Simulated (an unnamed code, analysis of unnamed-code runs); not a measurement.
# InS(001): segregation of Mg_In, part 3 of 3

Question: does neutral Mg_In prefer the (001) surface of InS or the inside, and by how much? The same defect is put at one site in each of several layers from the top towards the middle of one slab. Model: a cell of 48 host atoms with 1 In taken out and 1 Mg put in.

unnamed code; plane-wave PAW DFT, PBEsol; a slab with vacuum, neutral defects.

So far. Step 2 (The clean slab): On a dense mesh the slab's energy differs by 14 meV an atom, so the sampling is kept; the layers are compared at one sampling, where most of this error should cancel, which was not tested. Step 3 (Does the supercell reconstruct?): Atoms end at most 1.52 Å from the small cell's positions: the larger cell lets the slab distort, and the defects are built on the new structure.

### Step 5. Energies and states

Level of this step: plane-wave PAW DFT, PBEsol, periodic cell with vacuum; single point of a neutral defect in a slab on the structure relaxed with PBEsol (unnamed code).

Single points on the relaxed structures give the energies, all at one sampling, and show where the defect's states lie.

layer2_M1.point.pbesol/input.yaml

```yaml
crystal:
  lattice:
    - [11.864796, 0.0, 0.0]
    - [0.0, 9.413942, 0.0]
    - [0.0, 0.0, 21.0]
  atoms:
    - { symbol: In, position: [0.13703352, 0.30323758, 0.55524225] }
    - { symbol: In, position: [0.16872258, 0.20424401, 0.42559709] }
[... 4 atom lines left out ...]
    - { symbol: S, position: [0.29893634, 0.4452925, 0.59848722] }
[... 7 atom lines left out ...]
    - { symbol: S, position: [0.3484938, 1.03394093, 0.56770126] }
    - { symbol: S, position: [0.35960546, 0.49027868, 0.44639222] }
    - { symbol: Mg, position: [0.45029586, 0.27053438, 0.61429636] }
    - { symbol: In, position: [0.50929202, 0.22345781, 0.4226254] }
[... 4 atom lines left out ...]
    - { symbol: S, position: [0.61552519, 0.39674377, 0.57757527] }
[... 24 atom lines left out ...]
    - { symbol: S, position: [1.03094449, 0.53862905, 0.4476228] }
basis:
  ecutwfc: 420
  xc_grid: 2
hamiltonian:
  xc: pbesol
kpoints:
  mp_grid: { grid: [1, 1, 1] }
magnetization:
  spin_polarized: true
  initial_magnetization: 1
  spin_locking: { lock_magnetization: hard }
scf:
  occupations: { method: fermi_dirac, width: 0.01 }
  max_iter: 100
output:
  forces: true
  eigenvalues: true
  eigenstates: { localisation: true }
  populations: true
  write_density: true
  write_potential: true
  volumetric_format: npy
checkpoint:
  write: "../layer2_M1.point.pbesol.run"
  compress: false
  write_wavefunctions: false
  write_every: 100000
```

Run with:

```console
$ dft run input.yaml --threads 4 --pin off --max-ram 18841MiB --backend cpu --events-out ev --progress --plain --runs-dir out
```

Numbers of over 12 decimals in the logs are rounded to 6 here.

Log:

```text
[...]
Crystal: 48 atoms, lattice volume = 2345.585 Å³
Basis set: ecut = 420 eV, 45839 PW (Γ), exchange–correlation on 160×128×288 points (8 copies of the dense FFT grid, shifted against one another)
Bands: 275, of which v1, the nominal top of the filled ones, is band 227 counted from 1 (226 counted from 0)
Symmetry: 1 space group operations
[...]
k-points: 1
[...]
Starting moments: Σ|m| = 1 μB on 48 of 48 sites
[...]
SCF iter   1: F=—  HF=-150263.393532 eV  |F-HF|=—  |Δ(HF+E_count)|=         —  Δρ=1.33e-2 (↑1.33e-2 ↓1.33e-2)  dr2=3.57e1  dr2_m=3.09e-2  M=1.000 μB ∫|m|=1.027 μB  β_m=0.30  ethr=3.10e-3  ⟨swp⟩=6.0  Hψ=2038  notcnv=0  defer=52
[...]
SCF iter  13: F=-150252.418112 eV  HF=-150252.418112 eV  |F-HF|=3.49e-10  |Δ(HF+E_count)|=   2.36e-8  Δρ=2.05e-7 (↑2.05e-7 ↓2.01e-7)  dr2=5.96e-9  dr2_m=8.33e-11  M=1.000 μB ∫|m|=1.140 μB  ethr=1.30e-11  ⟨swp⟩=9.0  Hψ=3243  notcnv=0
SCF 1 converged in 13 iterations: F = -150252.418112 eV  dr2 = 5.96e-9
[...]
WARN: The output density's exchange-correlation potential varies sharply where the density is thin. Do not read a vacuum level from v_tot or v_xc, or from such a field of the output density. [...]
SCF converged after 13 iterations
[...]
Magnetization: 1.0000 μB (227.0000 up, 226.0000 down)
Absolute magnetization: 1.1296 μB (∫|ρ↑−ρ↓|, with the PAW one-centre terms)
[...]
Per-site moments (μB) at R_I (Å): [(-0.000104318, 1.035623), (0.00498531, 1.042630), (0.000422343, 1.025785), [... 45 left out ...]
Free energy (F): -150252.418112 eV
[...]
Internal energy: -150252.418112 eV  (E = F + TS)
E sigma→0 (E₀):  -150252.418112 eV
Entropy (-TS):   -0.000000 eV (-0.000 meV/atom)
Fermi energy:    1.532269 (↑ 1.718095, ↓ 1.453592) eV
[...]
--- Forces (eV/Å), atoms counted from 1 ---
  atom   1  In    -0.00168731     0.02720835    -0.00345925
  atom   2  In    -0.00365347    -0.00791306    -0.00720686
  [... 4 atoms left out ...]
  atom   7  S      0.00223298    -0.00286813    -0.00403932
  [... 7 atoms left out ...]
  atom  15  S      0.00200244     0.00294322    -0.01151239
  atom  16  S      0.00099397    -0.00356202    -0.00970467
  atom  17  Mg     0.00233386     0.00346116     0.00432457
  atom  18  In     0.00623697     0.00224152     0.00878330
  [... 2 atoms left out ...]
  atom  21  S      0.00072282    -0.00249954    -0.01736051
  [... 1 atom left out ...]
  atom  23  S      0.00958137    -0.00828103    -0.00494823
  [... 3 atoms left out ...]
  atom  27  In     0.00671676    -0.00150694    -0.00522787
  [... 3 atoms left out ...]
  atom  31  S     -0.00107956    -0.01000081    -0.00122554
  [... 1 atom left out ...]
  atom  33  In     0.01182722     0.00709228     0.01688150
  [... 15 atoms left out ...]
  max |Σ_I F_I| component: 4.98e-6 eV/Å
--- Band table (eV) ---
[...]
--- Löwdin populations: 48 sites ---
  site symbol       q [e]    m [muB]
     0     In     12.6902     0.0060
     1     In     12.6942     0.0094
  [... 4 atoms left out ...]
     6      S      6.5767    -0.0013
  [... 7 atoms left out ...]
    14      S      6.3942     0.0059
    15      S      6.2461     0.0107
    16     Mg      8.5645     0.0012
    17     In     12.7295     0.3373
  [... 2 atoms left out ...]
    20      S      6.5041     0.0036
  [... 1 atom left out ...]
    22      S      6.5600     0.0103
  [... 3 atoms left out ...]
    26     In     12.6900     0.0024
  [... 3 atoms left out ...]
    30      S      6.2720     0.0086
  [... 1 atom left out ...]
    32     In     12.6868     0.0020
  [... 15 atoms left out ...]
  spilling = 0.003471 (of n_electrons = 453.000000)
```

Wall time 63 s (4 threads of Arm Neoverse V1, shared host); peak memory 3.6 GiB; 4 min of CPU time.

In the SCF lines HF is the Harris–Foulkes energy and dr2 the Hartree energy of the density residual, in eV; the loop may stop once dr2 is under the threshold and the program's other checks hold. Hψ counts applications of the Hamiltonian.

From eigenstates.tsv, first k-point; energies on the run's zero. The participation number counts the atoms that a state is spread over, of 48; bands count from 0.

```csv
spin,band,energy (eV),occupation,participation,largest share on,share
down,220,0.433,1.00,18.4,In28,0.11
down,221,0.448,1.00,20.6,S23,0.13
down,222,0.641,1.00,16.3,S40,0.14
down,223,0.763,1.00,16.1,In44,0.14
down,224,0.956,1.00,9.6,In28,0.20
down,225,1.281,1.00,13.0,In43,0.17
down,226,1.626,0.00,15.1,In18,0.20
down,227,2.054,0.00,31.6,In18,0.08
down,228,2.354,0.00,30.8,In20,0.07
down,229,2.405,0.00,34.2,In19,0.07
down,230,2.458,0.00,33.0,In4,0.07
up,221,0.428,1.00,19.7,S23,0.12
up,222,0.624,1.00,14.8,S40,0.15
up,223,0.738,1.00,17.5,In44,0.11
up,224,0.935,1.00,9.5,In28,0.20
up,225,1.255,1.00,16.1,In43,0.15
up,226,1.439,1.00,15.5,In18,0.20
up,227,1.997,0.00,35.0,In4,0.06
up,228,2.325,0.00,29.6,In20,0.07
up,229,2.394,0.00,33.5,In4,0.07
up,230,2.446,0.00,36.7,In4,0.04
up,231,2.464,0.00,21.1,In20,0.14
```

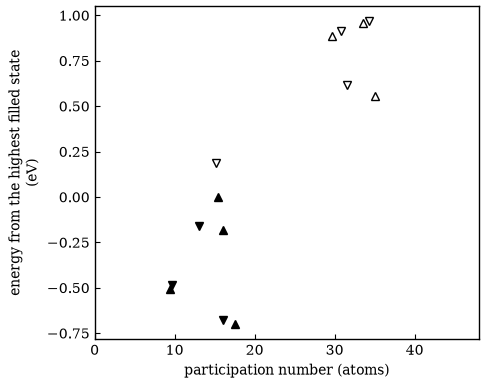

States next to the filling edge at the first k-point: energy against spread. Filled marks are occupied, open marks empty; triangles up and down are the spins.

Under PBEsol, periodic cell with vacuum at the zone centre alone, the highest filled state is spin up, spread over 15 of 48 atoms, and the lowest empty one, 0.19 eV above it, is spin down, spread over 15 of 48 atoms.

Löwdin populations of the atoms near the centre, and their excess over far atoms of the same element, which can also hold differences between inequivalent host sites (the log counts sites from 0):

```csv
atom,distance from the centre (Å),electrons,excess
Mg17,1.14,8.564,-
S23,1.74,6.560,0.283
S7,2.63,6.577,0.299
S15,3.09,6.394,0.117
In18,3.17,12.729,0.072
S16,3.40,6.246,-0.031
S31,3.51,6.272,-0.005
S21,3.55,6.504,0.227
```

The largest moments in the atoms' spheres: In18 0.12, S24 0.08, S8 0.06, S22 0.05, S14 0.03, S46 0.02 μB.

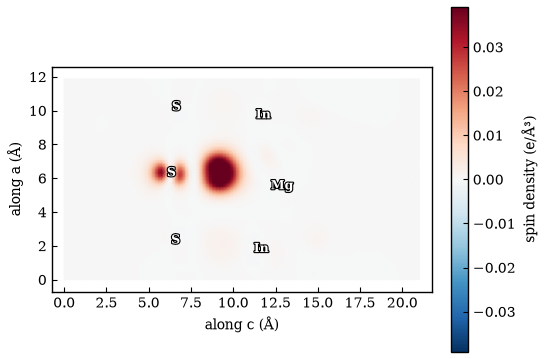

Spin density in the ca plane at fractional y = 0.313, through the centre, with atoms of In and S and Mg within 0.45 Å of it.

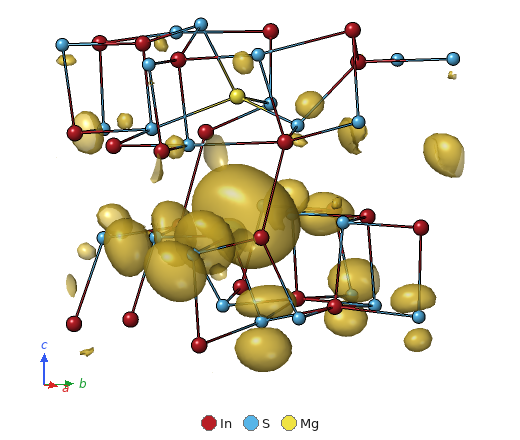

Surfaces of spin density = ±0.0053 e/Å³, which hold about 50 % of the integral of its size. The two colours are the two signs.

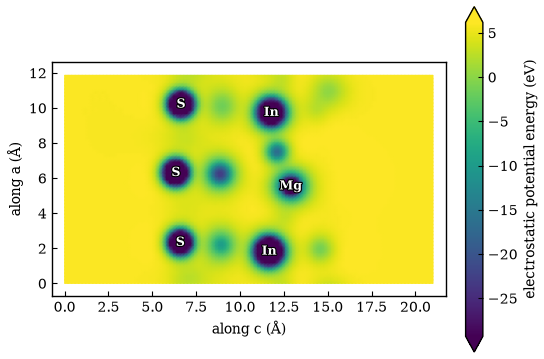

Electrostatic potential energy in the ca plane at fractional y = 0.313, through the centre, with atoms of In and S and Mg within 0.45 Å of it. With pseudopotentials it is smooth inside the atoms' cores, unlike the true potential.

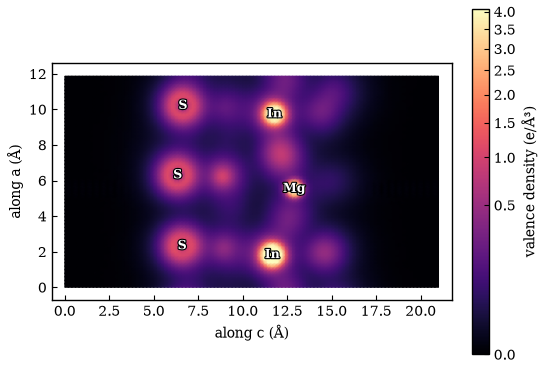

Valence density in the ca plane at fractional y = 0.313, through the centre, with atoms of In and S and Mg within 0.45 Å of it. It is the smooth field of the valence electrons, not physical close to the nuclei. The colour scale is stretched toward low values.

Against the clean slab and In (body-centred tetragonal) and Mg (hcp):

```csv
layer,depth (Å),total moment (μB),formation energy (eV),against the deepest layer (eV)
1,0.24,1,-1.26,0.16
2,3.19,1,-1.42,0.00
```

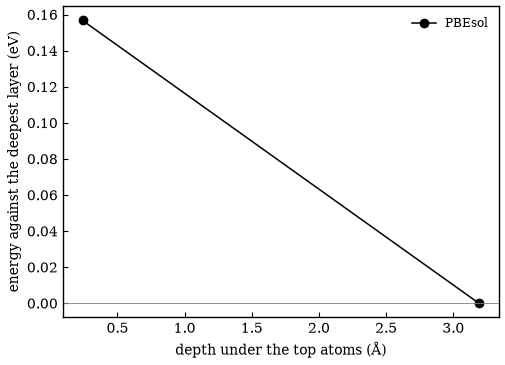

Lowest energy of the defect in each layer, against the deepest one.

### Step 6. Summary of results

| Property | Result |
| --- | --- |
| highest less deepest of the layers obtained (PBEsol) | 0.16 eV |
| layer of the lowest energy (PBEsol), structures unlike | 2 |

**Reading.** Under PBEsol Mg_In is 0.16 eV higher in layer 1 than in layer 2, 3.2 Å down. But host atoms moved by over 1.2 Å in layer 2 at 1 μB (2.0 Å): the surface or the defect's shell rebuilt itself there, so the layers are not compared like for like and these differences are no segregation energies. The clean slab's gap at this sampling is 0.76 eV. Limits: neutral states alone; one site a layer, which need not be the same crystallographic site in every layer, at most four layers; one defect on one side of the slab, 9.4 Å from its images and with no dipole correction; the deepest layer of so thin a slab is not yet bulk, and the thickness was not varied; the in-plane lattice is the database's, not relaxed here; no adsorbates, no temperature.

[Logs are printed without paths, hosts, clocks, repeated set-up lines and the standing remarks that a program may print on its own settings, such as how far it seeks lower states.]

[Hosts, paths, dates, database ids (printed as entryN), source tags and the programs' standing remarks are cut or masked in the printed files.]

[Maps of the electrostatic potential energy from the unnamed code leave out the sawtooth potential of an applied field or a dipole correction, so their vacuum need not be flat.]
